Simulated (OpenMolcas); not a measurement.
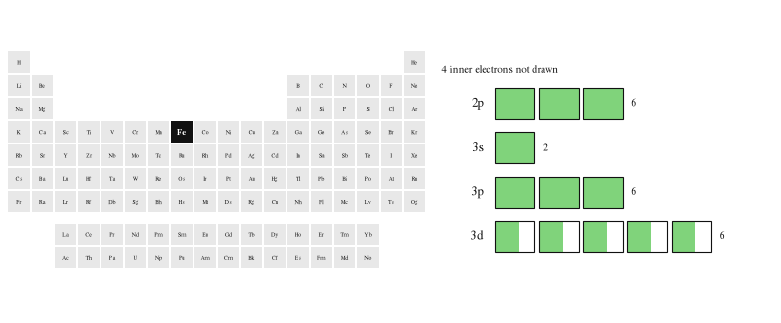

Left, the place of iron in the periodic table; right, the outer shells of the leading configuration of the lowest level: a box for each of the 2l + 1 orbitals, shaded by the share of the shell that is filled, with the electron count at the right.

Run report: Fe²⁺, multiconfigurational calculation (part 1 of 2)

Fe²⁺, among 6 point charges of −2 e at 2.13 Å, octahedron (Oh), whose field is part of the energies. Computed at this level: state-averaged CASSCF, active space 6 electrons in the shell 3d, basis ANO-RCC-VTZP, DKH2 scalar Hamiltonian, spin-orbit coupling by RASSI with atomic mean-field integrals (OpenMolcas).

Summary:

- outcome: converged
- energy of the lowest spin-free term: −1276.50261 hartree
- energy of the lowest spin-orbit level: −1276.50418 hartree
- largest spread among components of a term: 0.0 cm⁻¹
- hardware: 1 thread of Intel Xeon (Sapphire Rapids), 10 GiB of memory available, shared host
- wall time: 27 s

Notes:

Without dynamic correlation the splittings between terms come out too large, often by 20 to 50 %. To bear in mind: point charges lack covalency, field too small at true ligand charges; small active space favours high spin, ground spin may be wrong.

Input:
```
&GATEWAY
Coord
1

Fe 0.0 0.0 0.0
Basis=ANO-RCC-VTZP
Group=XYZ
NoMove
AngMom=0.0 0.0 0.0
AMFI
XField
3 Angstrom 0
2.130000 0.000000 0.000000 -2.000000
0.000000 2.130000 0.000000 -2.000000
0.000000 0.000000 2.130000 -2.000000
&SEWARD
&RASSCF
FileOrb=start.orb
Symmetry=1
Spin=5
nActEl=6 0 0
Inactive=3 6
Ras2=5 0
CIRoot=5 5 1
SDav=5
CIMx=300
Iter=120 100
PrWF=0.3
OrbListing=Nothing
MaxOrb=0
SupSym
1
15 4 5 6 7 8 12 13 14 15 16 17 18 19 20 21
0
>>> COPY $Project.JobIph JOB001
&RASSCF
FileOrb=start.orb
Symmetry=1
Spin=3
nActEl=6 0 0
Inactive=3 6
Ras2=5 0
CIRoot=45 45 1
SDav=45
CIMx=300
Iter=120 100
PrWF=0.3
OrbListing=Nothing
MaxOrb=0
SupSym
1
15 4 5 6 7 8 12 13 14 15 16 17 18 19 20 21
0
>>> COPY $Project.JobIph JOB002
&RASSCF
FileOrb=start.orb
Symmetry=1
Spin=1
nActEl=6 0 0
Inactive=3 6
Ras2=5 0
CIRoot=50 50 1
SDav=50
CIMx=300
Iter=120 100
PrWF=0.3
OrbListing=Nothing
MaxOrb=0
SupSym
1
15 4 5 6 7 8 12 13 14 15 16 17 18 19 20 21
0
>>> COPY $Project.JobIph JOB003
&RASSI
NrOfJobIphs=3 5 45 50
1 2 3 4 5
1 2 3 4 5 6 7 8 9 10 11 12 13 14 15 16 17 18 19 20 21 22 23 24 25 26 27
28 29 30 31 32 33 34 35 36 37 38 39 40 41 42 43 44 45
1 2 3 4 5 6 7 8 9 10 11 12 13 14 15 16 17 18 19 20 21 22 23 24 25 26 27
28 29 30 31 32 33 34 35 36 37 38 39 40 41 42 43 44 45 46 47 48 49 50
IphNames
JOB001
JOB002
JOB003
EJob
SpinOrbit
DIPRint=1.0
SOCoupling=1000.0
Subsets=2
Property=9
'ANGMOM' 1 'ANGMOM' 2 'ANGMOM' 3 'MLTPL  1' 1 'MLTPL  1' 2 'MLTPL  1' 3
'AMFI' 1 'AMFI' 2 'AMFI' 3
SOProperty=3
'ANGMOM' 1 'ANGMOM' 2 'ANGMOM' 3
```

The file start.orb holds starting orbitals from an earlier step. A driver script formed the levels outside the program, from RASSI's spin-orbit matrix and the active-space energies, averaged over the components of each term or state.

Run as:
```bash
OMP_NUM_THREADS=1 MOLCAS_MEM=1689 MOLCAS_PROJECT=a pymolcas a.inp > a.log  # once for each step of the input, in one work folder
```

Log (extracts):
```
--- SEWARD ---
Basis set label: FE.ANO-RCC...6S5P3D2F1G.

      Electronic valence basis set:
      ------------------
      Associated Effective Charge  26.000000 au
      Associated Actual Charge     26.000000 au
      Nuclear Model: Point charge

      Shell  nPrim  nBasis  Cartesian Spherical Contaminant
         s      21       6        X
         p      15       5        X
         d      10       3                 X
         f       6       2                 X
         g       4       1                 X
                  Relativistic Douglas-Kroll-Hess integrals:
                    - DKH order of Hamiltonian: 2
                    - DKH order of Properties : 0
                  Atomic mean-field integrals
--- RASSCF ---
Wave function specifications:
      -----------------------------

      Number of closed shell electrons          18
      Number of electrons in active shells       6
      Max number of holes in RAS1 space          0
      Max nr of electrons in RAS3 space          0
      Number of inactive orbitals                9
      Number of active orbitals                  5
      Number of secondary orbitals              45
      Spin quantum number                      2.0
      State symmetry                             1
Orbital specifications:
      -----------------------

      Symmetry species                           1   2
                                                ag  au
      Frozen orbitals                            0   0
      Inactive orbitals                          3   6
      Active orbitals                            5   0
      RAS1 orbitals                              0   0
      RAS2 orbitals                              5   0
      RAS3 orbitals                              0   0
      Secondary orbitals                        22  23
      Deleted orbitals                           0   0
      Number of basis functions                 30  29
      Number of CSFs                             5
      Number of root(s) required                 5
      Iter CI   SX   CI       RASSCF       Energy    max ROT     max BLB   max BLB  Level Ln srch  Step   QN
          iter iter root      energy       change     param      element    value   shift minimum  type update
 Nr of preliminary CI iterations:   1
      Total energies have been shifted. Add                -1000.00 au
        1   1   11    0  -276.44247536    0.00E+00  -1.29E-01*   6  14 1  1.84E-01*  0.00   0.00    SX    NO
        2   1   13    0  -276.47396567   -3.15E-02*  9.72E-02    5  11 2  1.63E-01*  0.00   0.00    SX    NO
        3   1   12    0  -276.47294751    1.02E-03* -9.21E-02    6  12 2 -1.37E-01*  0.00   0.00    SX    NO
        4   1   13    0  -276.48011890   -7.17E-03*  8.60E-02    6  12 2  1.27E-01*  0.00   0.00    SX    NO
        5   1   12    0  -276.47871090    1.41E-03*  2.70E-02    6  12 2 -1.18E-01*  0.00   0.50    LS   YES
        6   1   12    0  -276.49251503   -1.38E-02* -3.35E-02    6  12 2 -3.90E-02*  0.00   1.60    SX   YES
        7   1   12    0  -276.49385726   -1.34E-03*  2.25E-02    4  10 2  3.13E-02*  0.00   0.60    SX   YES
        8   1   11    0  -276.49416738   -3.10E-04*  9.79E-03    6  12 2 -2.44E-02*  0.00   0.55    LS   YES
        9   1    9    0  -276.49489003   -7.23E-04*  1.04E-03    5  13 1  9.08E-04*  0.00   1.04    QN   YES
       10   1    9    0  -276.49489253   -2.50E-06* -1.76E-04    5  18 1 -2.37E-04*  0.00   0.90    QN   YES
       11   1    8    0  -276.49489265   -1.17E-07* -1.49E-05    6  12 2  5.08E-05   0.00   1.01    QN   YES
       12   1    5    0  -276.49489265   -2.55E-09  -2.49E-06    6  19 1  2.54E-06   0.00   1.06    QN   YES
      Convergence after 12 iterations
       13   1    5    0  -276.49489265   -3.09E-11  -2.49E-06    6  12 2 -3.18E-07   0.00   1.06    QN   YES
      Natural orbitals and occupation numbers for root  1
      sym 1:   2.000000   1.000000   1.000000   1.000000   1.000000
      Natural orbitals and occupation numbers for root  2
      sym 1:   1.000000   1.000000   1.000000   2.000000   1.000000
      Natural orbitals and occupation numbers for root  3
      sym 1:   1.000000   2.000000   1.000000   1.000000   1.000000
::    RASSCF root number  1 Total energy:  -1276.50261141
::    RASSCF root number  2 Total energy:  -1276.50261141
::    RASSCF root number  3 Total energy:  -1276.50261141
::    RASSCF root number  4 Total energy:  -1276.48331451
::    RASSCF root number  5 Total energy:  -1276.48331451
--- RASSCF ---
Wave function specifications:
      -----------------------------

      Number of closed shell electrons          18
      Number of electrons in active shells       6
      Max number of holes in RAS1 space          0
      Max nr of electrons in RAS3 space          0
      Number of inactive orbitals                9
      Number of active orbitals                  5
      Number of secondary orbitals              45
      Spin quantum number                      1.0
      State symmetry                             1
Orbital specifications:
      -----------------------

      Symmetry species                           1   2
                                                ag  au
      Frozen orbitals                            0   0
      Inactive orbitals                          3   6
      Active orbitals                            5   0
      RAS1 orbitals                              0   0
      RAS2 orbitals                              5   0
      RAS3 orbitals                              0   0
      Secondary orbitals                        22  23
      Deleted orbitals                           0   0
      Number of basis functions                 30  29
      Number of CSFs                            45
      Number of root(s) required                45
      Iter CI   SX   CI       RASSCF       Energy    max ROT     max BLB   max BLB  Level Ln srch  Step   QN
          iter iter root      energy       change     param      element    value   shift minimum  type update
 Nr of preliminary CI iterations:   1
      Total energies have been shifted. Add                -1000.00 au
        1   1   10    0  -276.33862481    0.00E+00  -2.32E-02    4  12 1 -1.81E-02*  0.00   0.00    SX    NO
        2   1   13    0  -276.33893157   -3.07E-04* -1.78E-02    5  10 2 -2.46E-02*  0.00   0.00    SX    NO
        3   1   14    0  -276.33899174   -6.02E-05*  1.69E-02    5  10 2  2.17E-02*  0.00   0.00    SX    NO
        4   1   13    0  -276.33898712    4.62E-06* -1.63E-02    5  10 2 -2.22E-02*  0.00   0.00    SX    NO
        5   1   14    0  -276.33902598   -3.89E-05* -7.78E-03    5  10 2  2.18E-02*  0.00   0.51    LS   YES
        6   1   10    0  -276.33952316   -4.97E-04* -1.80E-04    5  10 2  8.93E-04*  0.00   1.03    QN   YES
        7   1    8    0  -276.33952383   -6.75E-07*  7.54E-05    4  17 1 -7.65E-05   0.00   0.92    QN   YES
        8   1    6    0  -276.33952385   -1.59E-08* -8.02E-06    4  12 1  5.90E-06   0.00   0.91    QN   YES
        9   1    3    0  -276.33952385   -2.30E-10  -3.60E-07    6  14 1 -6.90E-07   0.00   1.00    QN   YES
      Convergence after  9 iterations
       10   1    3    0  -276.33952385    2.05E-12  -3.60E-07    4  12 1  1.21E-07   0.00   1.00    QN   YES
      Natural orbitals and occupation numbers for root  1
      sym 1:   1.809480   0.244676   1.019596   1.787866   1.138381
      Natural orbitals and occupation numbers for root  2
      sym 1:   1.136536   1.789574   0.242456   1.809492   1.021941
      Natural orbitals and occupation numbers for root  3
      sym 1:   1.808407   1.806114   0.222305   1.119976   1.043198
::    RASSCF root number  1 Total energy:  -1276.40776548
::    RASSCF root number  2 Total energy:  -1276.40776548
::    RASSCF root number  3 Total energy:  -1276.40776548
::    RASSCF root number  4 Total energy:  -1276.40148263
::    RASSCF root number  5 Total energy:  -1276.40148263
::    RASSCF root number  6 Total energy:  -1276.40148263
::    RASSCF root number  7 Total energy:  -1276.39540648
::    RASSCF root number  8 Total energy:  -1276.39540648
::    RASSCF root number  9 Total energy:  -1276.39540648
::    RASSCF root number 10 Total energy:  -1276.38946023
::    RASSCF root number 11 Total energy:  -1276.38946023
::    RASSCF root number 12 Total energy:  -1276.38359351
::    RASSCF root number 13 Total energy:  -1276.38359351
::    RASSCF root number 14 Total energy:  -1276.38359351
::    RASSCF root number 15 Total energy:  -1276.38000559
::    RASSCF root number 16 Total energy:  -1276.38000559
::    RASSCF root number 17 Total energy:  -1276.38000559
::    RASSCF root number 18 Total energy:  -1276.37361872
::    RASSCF root number 19 Total energy:  -1276.37245816
::    RASSCF root number 20 Total energy:  -1276.37245816
::    RASSCF root number 21 Total energy:  -1276.37245816
::    RASSCF root number 22 Total energy:  -1276.37158372
::    RASSCF root number 23 Total energy:  -1276.37158372
::    RASSCF root number 24 Total energy:  -1276.37158372
::    RASSCF root number 25 Total energy:  -1276.36467262
::    RASSCF root number 26 Total energy:  -1276.36467262
::    RASSCF root number 27 Total energy:  -1276.35759623
::    RASSCF root number 28 Total energy:  -1276.35441408
::    RASSCF root number 29 Total energy:  -1276.35441408
::    RASSCF root number 30 Total energy:  -1276.35441408
--- RASSCF ---
Wave function specifications:
      -----------------------------

      Number of closed shell electrons          18
      Number of electrons in active shells       6
      Max number of holes in RAS1 space          0
      Max nr of electrons in RAS3 space          0
      Number of inactive orbitals                9
      Number of active orbitals                  5
      Number of secondary orbitals              45
      Spin quantum number                      0.0
      State symmetry                             1
Orbital specifications:
      -----------------------

      Symmetry species                           1   2
                                                ag  au
      Frozen orbitals                            0   0
      Inactive orbitals                          3   6
      Active orbitals                            5   0
      RAS1 orbitals                              0   0
      RAS2 orbitals                              5   0
      RAS3 orbitals                              0   0
      Secondary orbitals                        22  23
      Deleted orbitals                           0   0
      Number of basis functions                 30  29
      Number of CSFs                            50
      Number of root(s) required                50
      Iter CI   SX   CI       RASSCF       Energy    max ROT     max BLB   max BLB  Level Ln srch  Step   QN
          iter iter root      energy       change     param      element    value   shift minimum  type update
 Nr of preliminary CI iterations:   1
      Total energies have been shifted. Add                -1000.00 au
        1   1    9    0  -276.26229699    0.00E+00   8.87E-03    6  14 1 -8.28E-03*  0.00   0.00    SX    NO
        2   1   12    0  -276.26238577   -8.88E-05*  6.58E-03    4  10 2 -1.23E-02*  0.00   0.00    SX    NO
        3   1   12    0  -276.26239590   -1.01E-05* -6.27E-03    4  10 2  1.09E-02*  0.00   0.00    SX    NO
        4   1   12    0  -276.26239695   -1.04E-06* -6.08E-03    4  10 2 -1.12E-02*  0.00   0.00    SX    NO
        5   1   12    0  -276.26240288   -5.93E-06*  2.96E-03    4  10 2  1.10E-02*  0.00   0.50    LS   YES
        6   1    9    0  -276.26253192   -1.29E-04* -3.68E-05    4  10 2  2.11E-04*  0.00   1.02    QN   YES
        7   1    7    0  -276.26253197   -4.46E-08* -1.18E-05    4  10 2 -1.31E-05   0.00   0.93    QN   YES
        8   1    5    0  -276.26253197   -7.09E-10   1.13E-06    3  12 2 -1.23E-06   0.00   0.92    QN   YES
      Convergence after  8 iterations
        9   1    5    0  -276.26253197   -9.32E-12   1.13E-06    6  14 1 -1.80E-07   0.00   0.92    QN   YES
      Natural orbitals and occupation numbers for root  1
      sym 1:   1.896611   0.155083   0.155083   1.896611   1.896611
      Natural orbitals and occupation numbers for root  2
      sym 1:   1.820954   1.930920   0.239405   1.110419   0.898302
      Natural orbitals and occupation numbers for root  3
      sym 1:   1.102098   0.905993   0.231716   1.829078   1.931116
::    RASSCF root number  1 Total energy:  -1276.36968239
::    RASSCF root number  2 Total energy:  -1276.36017448
::    RASSCF root number  3 Total energy:  -1276.36017448
::    RASSCF root number  4 Total energy:  -1276.36017448
::    RASSCF root number  5 Total energy:  -1276.35069725
::    RASSCF root number  6 Total energy:  -1276.35069725
::    RASSCF root number  7 Total energy:  -1276.35069725
::    RASSCF root number  8 Total energy:  -1276.34268997
::    RASSCF root number  9 Total energy:  -1276.34268997
::    RASSCF root number 10 Total energy:  -1276.33967718
::    RASSCF root number 11 Total energy:  -1276.33736453
::    RASSCF root number 12 Total energy:  -1276.33655848
::    RASSCF root number 13 Total energy:  -1276.33655848
::    RASSCF root number 14 Total energy:  -1276.33655848
::    RASSCF root number 15 Total energy:  -1276.33504582
::    RASSCF root number 16 Total energy:  -1276.33504582
::    RASSCF root number 17 Total energy:  -1276.33504582
::    RASSCF root number 18 Total energy:  -1276.32769932
::    RASSCF root number 19 Total energy:  -1276.32769932
::    RASSCF root number 20 Total energy:  -1276.32167127
::    RASSCF root number 21 Total energy:  -1276.32167127
::    RASSCF root number 22 Total energy:  -1276.32167127
::    RASSCF root number 23 Total energy:  -1276.30331416
::    RASSCF root number 24 Total energy:  -1276.30153511
::    RASSCF root number 25 Total energy:  -1276.30153511
::    RASSCF root number 26 Total energy:  -1276.30153511
::    RASSCF root number 27 Total energy:  -1276.28562428
::    RASSCF root number 28 Total energy:  -1276.28562428
::    RASSCF root number 29 Total energy:  -1276.26641870
::    RASSCF root number 30 Total energy:  -1276.26264876
```

(Continued in part 2.)
